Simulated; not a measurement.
# AlGeH2 (doublet): one geometry, many settings

What do other methods and options give for AlGeH2 (doublet) at this geometry, and how long do they take?

Program: an electronic-structure code, Gaussian basis. Level of theory: the settings change from run to run. These are calculated values, not measurements.

23 further runs of the same task are left out: 2 for a known fault of the program, 9 that didn't finish, 12 set aside as unsound or not needed.

### Step 1. The system

The geometry is a PBE0/def2-TZVP stationary point (not a proven minimum) of the parent state, kept for this charge and spin. No spin-orbit coupling is included. The filled d shell of Ge may be among the frozen orbitals whatever the setting's name suggests; the logs give the count.

4 atoms, charge 0, spin multiplicity 2.

Atoms are counted from 1 here; the program's logs count them from 0.

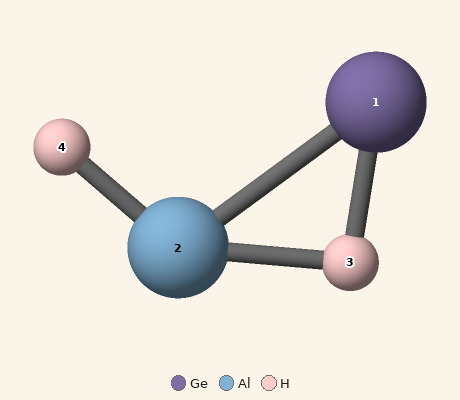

The geometry (germanium purple, aluminium light blue, hydrogen pink); atoms are numbered from 1 in the order of the file.

### Step 2. CISD/6-31G

File in.yaml:

```yaml
crystal:
  periodic: [false, false, false]
  atoms:
    - {symbol: Ge, position_ang: [0.000000, -0.029427, 0.728639]}
    - {symbol: Al, position_ang: [0.000000, 0.088406, -1.859750]}
    - {symbol: H, position_ang: [0.000000, 1.225864, -0.440379]}
    - {symbol: H, position_ang: [0.000000, -1.471647, -2.287408]}
basis:
  gaussian: {orbitals: 6-31G}
magnetization: {spin_polarized: false, initial_magnetization: 1}
correlation: {active_space: {ras: {orbitals: [9, 1, 22], electrons: 19, max_holes: 2, max_particles: 2}, fixed_orbitals: true}}
scf: {lower_state_search: light}
```

Command:

```sh
$ dft run in.yaml --threads 1 --pin off --events-out ev --progress --plain --max-ram 2393MiB
```

Output:

```text
Functional definition: HF
  name "HF"
  cite "Fock, Z. Phys. 61, 126 (1930) doi:10.1007/BF01340294"
  parent pbe
  exchange = exact_x
  correlation = 0
452 factors; integrals over basis functions are off by at most 4.0e-4 eV
mean field evaluation 1: about -63072.6210 eV, gradient 9.2e0 eV
mean field evaluation 2: about -63072.6245 eV, gradient 9.2e0 eV
mean field evaluation 4: about -63073.1781 eV, gradient 1.9e0 eV
mean field evaluation 8: about -63073.1998 eV, gradient 1.2e-1 eV
mean field evaluation 16: about -63073.2309 eV, gradient 1.6e-1 eV
mean field evaluation 32: about -63074.1595 eV, gradient 8.5e-2 eV
mean field evaluation 64: about -63073.2181 eV, gradient 5.4e-2 eV
mean field evaluation 96: about -63073.7542 eV, gradient 2.9e0 eV
mean field evaluation 128: about -63073.1504 eV, gradient 2.4e-1 eV
mean field evaluation 160: about -63073.2014 eV, gradient 1.1e-1 eV
mean field evaluation 192: about -63073.2159 eV, gradient 7.5e-3 eV
mean field -63074.15594190 eV, -2317.9324776665 hartree, gradient 2.6e-6 eV, S^2 0.750000; 19 other end points of the search recorded, 0 dependent functions left out
reference -63074.15594190 eV, -2317.9324776665 hartree; 24, 23 occupied and 22, 23 virtual orbitals, 452 factors
state -63080.17286551 eV, -2318.1535955305 hartree
Total energy: -63080.17286551 eV, -2318.1535955305 hartree
```

Wall time 11 s (1 thread of Arm Neoverse V1, shared host).

From the report: 53,848 determinants.

### Step 3. CASSCF(1,2)/cc-pVDZ

File in.yaml:

```yaml
crystal:
  periodic: [false, false, false]
  atoms:
    - {symbol: Ge, position_ang: [0.000000, -0.029427, 0.728639]}
    - {symbol: Al, position_ang: [0.000000, 0.088406, -1.859750]}
    - {symbol: H, position_ang: [0.000000, 1.225864, -0.440379]}
    - {symbol: H, position_ang: [0.000000, -1.471647, -2.287408]}
basis:
  gaussian: {orbitals: cc-pVDZ, point_charges: [{charge: 0.50, position_ang: [4.483, -0.826, -0.605]}]}
magnetization: {spin_polarized: false, initial_magnetization: 1}
hamiltonian: {pseudopotentials: {relativity: none}}
correlation: {active_space: {window: {electrons: 1, orbitals: 2}}}
```

Launched as before.

Output, cut to the lines that bear on the results:

```text
Functional definition: HF
  name "HF"
  cite "Fock, Z. Phys. 61, 126 (1930) doi:10.1007/BF01340294"
  parent pbe
[...]
596 factors; integrals over basis functions are off by at most 1.3e-3 eV
[...]
mean field -63083.50791374 eV, -2318.2761562925 hartree, gradient 2.7e-6 eV, S^2 0.750000; 21 other end points of the search recorded, 0 dependent functions left out
reference -63083.50791374 eV, -2318.2761562925 hartree; 24, 23 occupied and 31, 32 virtual orbitals, 596 factors
state -63083.50791374 eV, -2318.2761562925 hartree
Total energy: -63083.50791374 eV, -2318.2761562925 hartree
```

Wall time 8.5 s (1 thread of Arm Neoverse V1, shared host).

From the report: 2 determinants; active occupations 1.00, 0.00. With so small a space the active step adds no correlation: the energy is the mean field's.

### Step 4. CASSCF(1,4)/STO-3G

File in.yaml:

```yaml
crystal:
  periodic: [false, false, false]
  atoms:
    - {symbol: Ge, position_ang: [0.000000, -0.029427, 0.728639]}
    - {symbol: Al, position_ang: [0.000000, 0.088406, -1.859750]}
    - {symbol: H, position_ang: [0.000000, 1.225864, -0.440379]}
    - {symbol: H, position_ang: [0.000000, -1.471647, -2.287408]}
basis:
  gaussian: {orbitals: STO-3G}
magnetization: {spin_polarized: false, initial_magnetization: 1}
correlation: {active_space: {window: {electrons: 1, orbitals: 4}}}
```

Launched as before.

Output:

```text
Functional definition: HF
  name "HF"
  cite "Fock, Z. Phys. 61, 126 (1930) doi:10.1007/BF01340294"
  parent pbe
  exchange = exact_x
  correlation = 0
291 factors; integrals over basis functions are off by at most 6.4e-5 eV
mean field evaluation 1: about -62357.0494 eV, gradient 1.7e1 eV
mean field evaluation 2: about -62357.0631 eV, gradient 1.7e1 eV
mean field evaluation 4: about -62359.1763 eV, gradient 4.7e0 eV
mean field evaluation 8: about -62359.8547 eV, gradient 3.6e-1 eV
mean field evaluation 16: about -62357.0494 eV, gradient 1.7e1 eV
mean field evaluation 32: about -62357.8951 eV, gradient 9.2e-3 eV
mean field evaluation 64: about -62355.8260 eV, gradient 8.6e0 eV
mean field evaluation 96: about -62358.8127 eV, gradient 9.9e-1 eV
mean field -62359.85937068 eV, -2291.6825628418 hartree, gradient 2.6e-6 eV, S^2 0.750000; 8 other end points of the search recorded, 0 dependent functions left out
reference -62359.85937068 eV, -2291.6825628418 hartree; 24, 23 occupied and 5, 6 virtual orbitals, 291 factors
state -62359.85937068 eV, -2291.6825628418 hartree
Total energy: -62359.85937068 eV, -2291.6825628418 hartree
```

Wall time 1.7 s (1 thread of Arm Neoverse V1, shared host).

From the report: 4 determinants; active occupations 1.00, 0.00, 0.00, 0.00. With so small a space the active step adds no correlation: the energy is the mean field's.

### Step 5. CASSCF(9,5)/6-31G

Changes to in.yaml since step 4:

```diff
@@ -8,4 +8,5 @@
 basis:
-  gaussian: {orbitals: STO-3G}
+  gaussian: {orbitals: 6-31G, fitting: {mean_field: def2-universal-jkfit}}
 magnetization: {spin_polarized: false, initial_magnetization: 1}
-correlation: {active_space: {window: {electrons: 1, orbitals: 4}}}
+correlation: {active_space: {window: {electrons: 9, orbitals: 5}}}
+output: {forces: true}
```

Same command.

Output, cut to the lines that bear on the results:

```text
Functional definition: HF
  name "HF"
  cite "Fock, Z. Phys. 61, 126 (1930) doi:10.1007/BF01340294"
  parent pbe
[...]
430 factors; integrals over basis functions are off by at most 1.0e-1 eV
[...]
mean field -63074.15363620 eV, -2317.9323929336 hartree, gradient 2.6e-6 eV, S^2 0.750000; 20 other end points of the search recorded, 0 dependent functions left out
reference -63074.15363620 eV, -2317.9323929336 hartree; 24, 23 occupied and 22, 23 virtual orbitals, 430 factors
state -63074.15363620 eV, -2317.9323929336 hartree
[...]
Total energy: -63074.15363620 eV, -2317.9323929336 hartree
Atom 0 at     0.000000    -0.029427     0.728639 Å, force    -0.000000     0.337454     0.796769 eV/Å
Atom 1 at     0.000000     0.088406    -1.859750 Å, force    -0.000000    -1.419583    -0.870316 eV/Å
Atom 2 at     0.000000     1.225864    -0.440379 Å, force     0.000000     1.016500     0.925598 eV/Å
Atom 3 at     0.000000    -1.471647    -2.287408 Å, force     0.000000     0.065629    -0.852051 eV/Å
Dipole moment:    -0.000000     0.103381    -0.216562 e Å
```

Wall time 29 s (1 thread of Arm Neoverse V1, shared host).

From the report: 5 determinants; active occupations 2.00, 2.00, 2.00, 2.00, 1.00. With so small a space the active step adds no correlation: the energy is the mean field's.

### Step 6. MRCISD+Q(7,7)/6-31G

Changes to in.yaml since step 5:

```diff
@@ -8,5 +8,5 @@
 basis:
-  gaussian: {orbitals: 6-31G, fitting: {mean_field: def2-universal-jkfit}}
+  gaussian: {orbitals: 6-31G}
 magnetization: {spin_polarized: false, initial_magnetization: 1}
-correlation: {active_space: {window: {electrons: 9, orbitals: 5}}}
-output: {forces: true}
+hamiltonian: {pseudopotentials: {relativity: none}}
+correlation: {method: fic_mrcisd_q, electrons: outside_noble_gas, active_space: {window: {electrons: 7, orbitals: 7}}}
```

Launched as before.

Output, cut to the lines that bear on the results:

```text
Functional definition: HF
  name "HF"
  cite "Fock, Z. Phys. 61, 126 (1930) doi:10.1007/BF01340294"
  parent pbe
[...]
452 factors; integrals over basis functions are off by at most 4.0e-4 eV
[...]
mean field -63074.15594190 eV, -2317.9324776665 hartree, gradient 2.6e-6 eV, S^2 0.750000; 19 other end points of the search recorded, 0 dependent functions left out
reference -63074.15594190 eV, -2317.9324776665 hartree; 24, 23 occupied and 22, 23 virtual orbitals, 452 factors
state -63075.68931421 eV, -2317.9888280593 hartree
contracted CI cycle   1: correlation 0.00000000 eV, 0.0000000000 hartree, residual 7.35e0 eV
contracted CI cycle   2: correlation -1.34130669 eV, -0.0492921117 hartree, residual 2.08e0 eV
contracted CI cycle   3: correlation -1.45980853 eV, -0.0536469741 hartree, residual 7.59e-1 eV
contracted CI cycle   4: correlation -1.47488970 eV, -0.0542011967 hartree, residual 3.16e-1 eV
[...]
contracted CI cycle   6: correlation -1.56859797 eV, -0.0576449120 hartree, residual 3.38e-2 eV
contracted CI cycle   7: correlation -1.56862160 eV, -0.0576457805 hartree, residual 1.27e-2 eV
contracted CI cycle   8: correlation -1.56862515 eV, -0.0576459110 hartree, residual 4.27e-3 eV
contracted CI cycle   9: correlation -1.56862559 eV, -0.0576459271 hartree, residual 1.46e-3 eV
contracted CI cycle  10: correlation -1.56862564 eV, -0.0576459290 hartree, residual 5.54e-4 eV
state -63075.59654916 eV, -2317.9854190065 hartree; corrected -63077.26551706 eV, -2318.0467524458 hartree
state -63075.59654916 eV, -2317.9854190065 hartree; corrected -63077.26551706 eV, -2318.0467524458 hartree
the orbitals are reached from a further start. From the first start the search ends at -63075.38906165 eV, -2317.9777939814 hartree
WARN: the results are in doubt because another end's mean lies 0.093 eV lower, and its corrected mean 0.005 eV higher
Total energy: -63077.26551706 eV, -2318.0467524458 hartree
In doubt: another end's mean lies 0.093 eV lower, and its corrected mean 0.005 eV higher
```

It took 26 s on 1 thread of Arm Neoverse V1, shared host.

From the report: 625 determinants; active occupations 1.99, 1.96, 1.05, 1.00, 0.95, 0.04, 0.02. The program marks this result as in doubt; its last lines say why.

[end of part 1 of 2]
